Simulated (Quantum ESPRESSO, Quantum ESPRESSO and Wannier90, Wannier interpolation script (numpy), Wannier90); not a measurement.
# Strain and the Hall conductivities of Nb

How sensitive is the Hall response of Nb to the lattice?

Program: Quantum ESPRESSO and Wannier90. Level of theory: PBE, plane waves, spinors with spin–orbit coupling; Wannier interpolation. Results are calculated unless marked as measured.

The database entry behind the starting cell differs from later determinations by our own check (about 0.8 % long, hydrogen-cycled sample), so it need not match the best structure at ambient conditions.

### 1. The starting structure

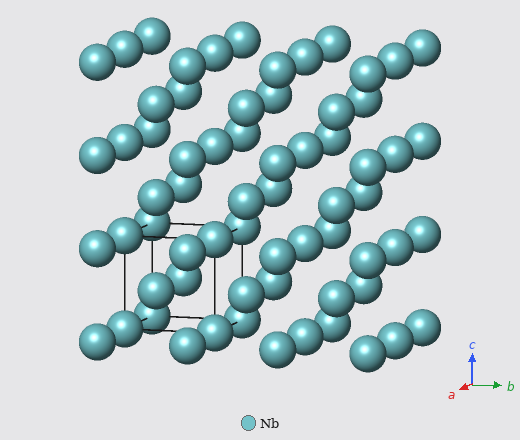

Start, viewed slightly off an axis; niobium teal. 2×3×3 cells are drawn. This picture shows the conventional cell, with its axes. Some periodic images of atoms are drawn too.

The cell is taken from the Crystallography Open Database. 

### 2. SCF on spinors, Quantum ESPRESSO

A spin Hall current needs spin–orbit coupling here, so the states are spinors from the start. The run fixes the density and the energy scale for the windows of the Wannier step.

scf.in reads:

```
&control
  calculation = 'scf', prefix = 'w', outdir = './tmp', pseudo_dir = './pseudo'
/
&system
  ibrav = 0, nat = 1, ntyp = 1
  ecutwfc = 70
  occupations = 'smearing', smearing = 'fd', degauss = 0.003675
  nbnd = 29
  noncolin = .true., lspinorb = .true.
/
&electrons
  conv_thr = 1e-09, mixing_beta = 0.4, mixing_mode = 'plain', electron_maxstep = 100
/
CELL_PARAMETERS angstrom
 -1.66395000 1.66395000 1.66395000
 1.66395000 -1.66395000 1.66395000
 1.66395000 1.66395000 -1.66395000
ATOMIC_SPECIES
 Nb 1.0 Nb.upf
ATOMIC_POSITIONS crystal
 Nb 0.00000000 0.00000000 0.00000000
K_POINTS automatic
 9 9 9 0 0 0
```

On the command line:

```sh
> OMP_NUM_THREADS=1 mpirun -n 8 pw.x -nk 8 -in scf.in > scf.out
```

What it wrote:

```text
[excerpt: banner, timings and solver notes left out]
Program PWSCF v.7.5 starts
     bravais-lattice index     =            0
     lattice parameter (alat)  =       5.4463  a.u.
     unit-cell volume          =     124.3591 (a.u.)^3
     number of atoms/cell      =            1
     number of atomic types    =            1
     number of electrons       =        13.00
     number of Kohn-Sham states=           29
[...]
Called by electrons:
     Called by c_bands:
     Called by *egterg:
     Called by h_psi:
                                        0.00s GPU  (     170 calls)
     General routines
     Parallel routines
=------------------------------------------------------------------------------=
   JOB DONE.
=------------------------------------------------------------------------------=
=------------------------------------------------------------------------------=
   JOB DONE.
=------------------------------------------------------------------------------=
[key lines of the parts left out:]
!    total energy              =    -124.57226050 Ry
the Fermi energy is    17.5265 ev
convergence has been achieved in   8 iterations
```

Wall time 5.8 s (8 MPI ranks of Arm Neoverse V1, shared host).

Read from the output:

| Item | Value |
| --- | --- |
| Fermi energy | 17.53 eV |

The run, held to time reversal, converged; its Fermi energy lies at 17.53 eV on this program's zero.

### 3. Non-self-consistent run

This interface needs every point of a uniform mesh, without symmetry, and many empty states for the outer window.

nscf.in reads:

```
&control
  calculation = 'nscf', prefix = 'w', outdir = './tmp', pseudo_dir = './pseudo', verbosity = 'low'
/
&system
  ibrav = 0, nat = 1, ntyp = 1
  ecutwfc = 70
  occupations = 'smearing', smearing = 'fd', degauss = 0.003675
  nbnd = 46
  noncolin = .true., lspinorb = .true.
  nosym = .true., noinv = .true.
/
&electrons
  conv_thr = 1e-09, mixing_beta = 0.4, mixing_mode = 'plain', electron_maxstep = 100, diago_full_acc = .true.
/
CELL_PARAMETERS angstrom
 -1.66395000 1.66395000 1.66395000
 1.66395000 -1.66395000 1.66395000
 1.66395000 1.66395000 -1.66395000
ATOMIC_SPECIES
 Nb 1.0 Nb.upf
ATOMIC_POSITIONS crystal
 Nb 0.00000000 0.00000000 0.00000000
K_POINTS crystal
216
 0.0000000000 0.0000000000 0.0000000000 0.00462963
 0.0000000000 0.0000000000 0.1666666667 0.00462963
 0.0000000000 0.0000000000 0.3333333333 0.00462963
 ... (the rest of the uniform mesh)
```

On the command line:

```sh
> OMP_NUM_THREADS=1 mpirun -n 8 pw.x -nk 8 -in nscf.in > nscf.out
```

What it wrote:

```text
[excerpt: banner, timings and solver notes left out]
[banner, memory and clock lines left out]
     bravais-lattice index     =            0
     lattice parameter (alat)  =       5.4463  a.u.
     unit-cell volume          =     124.3591 (a.u.)^3
     number of atoms/cell      =            1
     number of atomic types    =            1
     number of electrons       =        13.00
     number of Kohn-Sham states=           46
     kinetic-energy cutoff     =      70.0000  Ry
     charge density cutoff     =     280.0000  Ry
[...]
Dense  grid:     9909 G-vectors     FFT dimensions: (  30,  30,  30)
     The potential is recalculated from file :
     ./tmp/w.save/charge-density
     Starting wfcs are   20 randomized atomic wfcs +   26 random wfcs
     Band Structure Calculation
     End of band structure calculation
     Number of k-points >= 100: set verbosity='high' to print the bands.
     the Fermi energy is    17.5909 ev
     (compare with:    17.5265 eV, computed in scf)
     XML data file, pseudopotentials, collected wavefunctions
                                        0.00s GPU  (     957 calls)
                                        0.00s GPU  (     957 calls)
```

The job ended after 40 s (8 MPI ranks).

### 4. Overlaps, projections and spin matrices

Overlaps between neighbouring points give spreads and the position operator; the spin matrices serve the spin current.

pw2wan.in reads:

```
&inputpp
  outdir = './tmp', prefix = 'w', seedname = 'w'
  write_mmn = .true., write_amn = .true., write_spn = .true., spn_formatted = .true.
/
```

On the command line:

```sh
> OMP_NUM_THREADS=1 mpirun -n 8 pw2wannier90.x -in pw2wan.in > pw2wannier90.out
```

What it wrote:

```text
[excerpt: banner, timings and solver notes left out]
[banner, memory and clock lines left out]
     Reading nscf_save data
     ./tmp/w.save/
     IMPORTANT: XC functional enforced from input :
     Exchange-correlation= PBE
                           (   1   4   3   4   0   0   0)
     Any further DFT definition will be discarded
     Please, verify this is what you really want
     Reading collected, re-writing distributed wavefunctions
      Spin CASE ( non-collinear )
  Wannier mode is: standalone
  -----------------
  *** Reading nnkp
  -----------------
[...]
0.000000    0.000000    0.000000  1  1  1    1.000000
[... cut ...]
  *** Compute  A projections
  Number of local k points =      216
  AMN calculated
  ---------------
  *** Compute  M
  ---------------
  Number of local k points =      216
  MMN calculated
  ------------------
  *** Compute  Spin
  ------------------
  Number of local k points =      216
  SPIN calculated
  *** Orbital terms are not computed
  *** SHC terms are not computed
  ----------------
  *** Write bands
  ----------------
  *** Plot info is not printed
  *** Parity info is not printed
  ------------
  *** Stop pp
  ------------
     Internal routines:
     Internal routines:
```

Elapsed: 18 s, on 8 MPI ranks.

### 5. Subspace and localisation

Wannier90 first disentangles the subspace, then fixes the gauge.

w.win reads:

```
num_wann = 18
num_bands = 38
exclude_bands = 1-8
dis_win_max = 55.27
dis_froz_max = 20.53
dis_num_iter = 200
dis_conv_tol = 1e-7
dis_mix_ratio = 0.8
num_iter = 200
conv_tol = 1e-6
conv_window = 4
num_print_cycles = 50
guiding_centres = true
spinors = true
spn_formatted = true
write_u_matrices = true
begin projections
f=0.000000,0.000000,0.000000:s;p;d
end projections
begin unit_cell_cart
ang
 -1.66395000 1.66395000 1.66395000
 1.66395000 -1.66395000 1.66395000
 1.66395000 1.66395000 -1.66395000
end unit_cell_cart
begin atoms_frac
Nb 0.00000000 0.00000000 0.00000000
end atoms_frac
mp_grid = 6 6 6
begin kpoints
 0.0000000000 0.0000000000 0.0000000000
 0.0000000000 0.0000000000 0.1666666667
 0.0000000000 0.0000000000 0.3333333333
 ... (the rest of the uniform mesh)
end kpoints
```

On the command line:

```sh
> OMP_NUM_THREADS=1 mpirun -n 8 wannier90.x w > wannier90.out
```

What it wrote:

```text
[excerpt: banners, tables of k-points and intermediate centres left out]
                                    SYSTEM
                                    ------
                              Lattice Vectors (Ang)
                    a_1    -1.663950   1.663950   1.663950
                    a_2     1.663950  -1.663950   1.663950
                    a_3     1.663950   1.663950  -1.663950
                   Unit Cell Volume:      18.42811  (Ang^3)
                        Reciprocal-Space Vectors (Ang^-1)
                    b_1     0.000000   1.888033   1.888033
[...]
 All done: wannier90 exiting
```

Read from the output:

- gauge-invariant spread: 18.29 Å²
- diagonal spread: 0.004406 Å²
- off-diagonal spread: 3.348 Å²
- total spread: 21.64 Å²

Interpolated by postw90 (geninterp) along a path through the zone, the model misses the run's bands near the Fermi energy by 15 meV r.m.s. (73 meV at most).

### 6. Interpolation on dense meshes

The spin Berry curvature peaks sharply where spin–orbit coupling splits states near the Fermi energy, so the sum is repeated on finer meshes, and a temperature smooths the occupation step.

A script takes Wannier90's subspace and gauge as they are, with no iterations of its own, and reads the exact spin matrices. Pairs of states closer than 0.02 eV are damped in the spin and orbital sums (the key broadening serves the optics alone). Meshes are rounded to multiples of the Wannier mesh, and the results are averaged over the point group, which imposes its zeros and equalities. 

berry.in reads:

```
seed = w
model = wannier90
reduce_mesh = true
fermi_energy = 17.52648
temperature = 300
threads = 8
electrons = 5
meshes = 42 42 42  90 90 90  132 132 132
outer_window = 11.46 55.27
frozen_window = 11.46 20.53
broadening = 0.05
```

On the command line:

```sh
> python berry.py berry.in
```

What it wrote:

```text
Wannier interpolation of Berry-phase quantities

 bands 38, functions 18, k-points 216 (6 6 6), neighbours 12
 states in the outer window: 30 to 36; frozen: 4 to 10
 subspace: Omega_I = 18.2896 A^2 [...]; least singular value of the projections 4.42e-02; [...]; share on the trial orbitals 0.9693
 total spread 21.6417 A^2
   n      centre (A)                     spread (A^2)
   1   -0.8862    0.0001    0.0002     1.2817
   2   -0.0004    0.0000   -0.8862     1.2817
   3   -0.0001    0.0001   -0.8862     1.2817
   4    0.0004    0.0001    0.8862     1.2817
   5    0.8862    0.0000   -0.0001     1.2817
   6   -0.8862   -0.0002    0.0004     1.2817
[...]
sums are averaged over 96 operations of the point group (48 with time reversal)
 Fermi level of the model for 5 electrons at 300 K: 17.5190 eV (-8 meV from the typed one)
 model ready after 3 s

 anomalous Hall conductivity at the Fermi level (S/cm)
   mesh            T = 0: yz          zx          xy    |  T: yz          zx          xy       seconds   points summed
   42   42   42          0.0         0.0         0.0  |         0.0         0.0         0.0       6.0     74088
   90   90   90          0.0         0.0         0.0  |         0.0         0.0         0.0       2.3     25920
  132  132  132          0.0         0.0         0.0  |         0.0         0.0         0.0       5.8     70848
 mesh 42 42 42: spin Hall z:xy x:yz y:zx     -71.4     -71.4     -71.4; orbital    4351.3    4351.3    4351.3; Nernst   0.000   0.000   0.000
 mesh 90 90 90: spin Hall z:xy x:yz y:zx     -70.7     -70.7     -70.7; orbital    4349.0    4349.0    4349.0; Nernst   0.000   0.000   0.000
 mesh 132 132 132: spin Hall z:xy x:yz y:zx     -71.0     -71.0     -71.0; orbital    4349.8    4349.8    4349.8; Nernst   0.000   0.000   0.000
 largest part removed by the averaging on the shifted mesh 42 42 42 (noise of model and mesh): ahc 0, shc 2, ohc 19

 at the Fermi level, T = 300 K: states below 5.000, density of states 1.541 /eV a cell
[...]
plasma energies xx yy zz (eV):    8.868    8.868    8.868
[...]
spin Hall conductivity ((hbar/e) S/cm); rows current, columns field
   x         0.0        0.0        0.0
             0.0        0.0      -71.0
             0.0       71.0        0.0
   y         0.0        0.0       71.0
             0.0        0.0        0.0
           -71.0        0.0        0.0
   z         0.0      -71.0        0.0
            71.0        0.0        0.0
             0.0        0.0        0.0
 orbital (atom-centred) Hall conductivity ((hbar/e) S/cm); rows current, columns field
   x         0.0        0.0        0.0
             0.0        0.0     4349.8
             0.0    -4349.8        0.0
   y         0.0        0.0    -4349.8
             0.0        0.0        0.0
          4349.8        0.0        0.0
   z         0.0     4349.8        0.0
         -4349.8        0.0        0.0
             0.0        0.0        0.0
[...]
done after 18 s
```

It took 18 s on 8 threads; peak memory 0.33 GiB.

The model follows the run's bands within 1.5 eV of the Fermi energy to 15 meV r.m.s. and 73 meV at worst, inside the 50 and 400 meV that were set as limits.

On the meshes from coarse to fine the spin Hall component z:xy at 300 K reads -71, -71 and -71 (hbar/e) S/cm. The last step changes it by under 1 %, so at the Fermi energy the sum has settled for this model.

T = 300 K, mesh [132, 132, 132]. The spin Hall conductivity, z:xy = x:yz = y:zx by shift of the Fermi energy, zero at the neutral filling:

| shift of the Fermi energy (eV) | spin Hall conductivity, z:xy = x:yz = y:zx ((hbar/e) S/cm) |
| --- | --- |
| -1.4 | 200 |
| -1.2 | -54.9 |
| -1.0 | -219 |
| -0.8 | -365 |
| -0.6 | -332 |
| -0.4 | -318 |
| -0.2 | -90.2 |
| 0.0 | -71.0 |
| 0.2 | -169 |
| 0.4 | -307 |
| 0.6 | -376 |
| 0.8 | -333 |
| 1.0 | -309 |
| 1.2 | -285 |
| 1.4 | -266 |

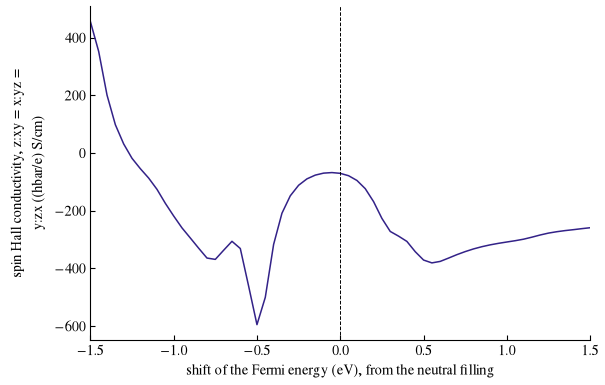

Spin Hall conductivity, z:xy = x:yz = y:zx, plotted against shift of the Fermi energy.

### 7. Self-consistent run, Quantum ESPRESSO

The cell is changed (axial strain -0.040, counted from the unstrained cell), and the chain is run anew.

The cell differs from the one that the last finished run ended in (α 109.5 → 107.9°, β 109.5 → 107.9°, γ 109.5 → 112.7°; other edges change by under 0.2 %).

Edit scf.in of step 2 so:

```diff
@@ -14,5 +14,5 @@
 CELL_PARAMETERS angstrom
- -1.66395000 1.66395000 1.66395000
- 1.66395000 -1.66395000 1.66395000
- 1.66395000 1.66395000 -1.66395000
+ -1.69826186 1.69826186 1.59739200
+ 1.69826186 -1.69826186 1.59739200
+ 1.69826186 1.69826186 -1.59739200
 ATOMIC_SPECIES
```

On the command line:

```sh
> OMP_NUM_THREADS=1 mpirun -n 8 pw.x -nk 8 -in scf.in > scf.out
```

What it wrote:

```text
[excerpt: banner, timings and solver notes left out]
[banner, memory and clock lines left out]
     bravais-lattice index     =            0
     lattice parameter (alat)  =       5.4508  a.u.
     unit-cell volume          =     124.3591 (a.u.)^3
     number of atoms/cell      =            1
     number of atomic types    =            1
     number of electrons       =        13.00
     number of Kohn-Sham states=           29
[...]
The total energy is F=E-TS. E is the sum of the following terms:
     one-electron contribution =     -15.84897313 Ry
     hartree contribution      =      15.19247588 Ry
     xc contribution           =     -26.12508132 Ry
     ewald contribution        =     -97.78844152 Ry
     convergence has been achieved in   8 iterations
     XML data file, charge density, pseudopotentials, collected wavefunctions
                                        0.00s GPU  (     339 calls)
                                        0.00s GPU  (     339 calls)
[key lines of the parts left out:]
!    total energy              =    -124.57088147 Ry
the Fermi energy is    17.5814 ev
```

Run time: 11 s. Hardware: 8 MPI ranks; 85 s of CPU time.

Numbers from this step:

* Fermi energy: 17.58 eV

The run, held to time reversal, converged; its Fermi energy lies at 17.58 eV on this program's zero.

### 8. Wannier90

Wannier90 is run for this member, with up to 200 localisation steps.

Edit w.win of step 5 so:

```diff
@@ -3,4 +3,4 @@
 exclude_bands = 1-8
-dis_win_max = 55.27
-dis_froz_max = 20.53
+dis_win_max = 55.14
+dis_froz_max = 20.58
 dis_num_iter = 200
@@ -21,5 +21,5 @@
 ang
- -1.66395000 1.66395000 1.66395000
- 1.66395000 -1.66395000 1.66395000
- 1.66395000 1.66395000 -1.66395000
+ -1.69826186 1.69826186 1.59739200
+ 1.69826186 -1.69826186 1.59739200
+ 1.69826186 1.69826186 -1.59739200
 end unit_cell_cart
```

On the command line:

```sh
> OMP_NUM_THREADS=1 mpirun -n 8 wannier90.x w > wannier90.out
```

What it wrote:

```text
[excerpt: banners, tables of k-points and intermediate centres left out]
                                    SYSTEM
                                    ------
                              Lattice Vectors (Ang)
                    a_1    -1.698262   1.698262   1.597392
                    a_2     1.698262  -1.698262   1.597392
                    a_3     1.698262   1.698262  -1.597392
                   Unit Cell Volume:      18.42811  (Ang^3)
                        Reciprocal-Space Vectors (Ang^-1)
                    b_1    -0.000000   1.849887   1.966701
[...]
 All done: wannier90 exiting
```

Wannier90's subspace iteration was stopped at its cap, which is common practice; the check of the interpolation is the first test of the model.

Read from the output:

| Quantity | Value |
| --- | --- |
| gauge-invariant spread | 18.38 Å² |
| diagonal spread | 0.004072 Å² |
| off-diagonal spread | 3.487 Å² |
| total spread | 21.87 Å² |

Interpolated by postw90 (geninterp) along a path through the zone, the model misses the run's bands near the Fermi energy by 8.7 meV r.m.s. (36 meV at most).

(Continued in part 2 of 2.)

[Logs and program files are shortened in this print: banners, set-up blocks, solver, clock and traceback lines can be left out without a mark of their own.]

[Logs are printed without paths, hosts, clocks, repeated set-up lines and the standing remarks that a program may print on its own settings, such as how far it seeks lower states.]

[Hosts, paths, dates, database ids (printed as entryN), source tags and the programs' standing remarks are cut or masked in the printed files.]

[Where a cell is said to come from a database of computed structures, the database is the Materials Project.]

[Lattice constants of own cells that a recipe calls measured were typed without a cited source.]
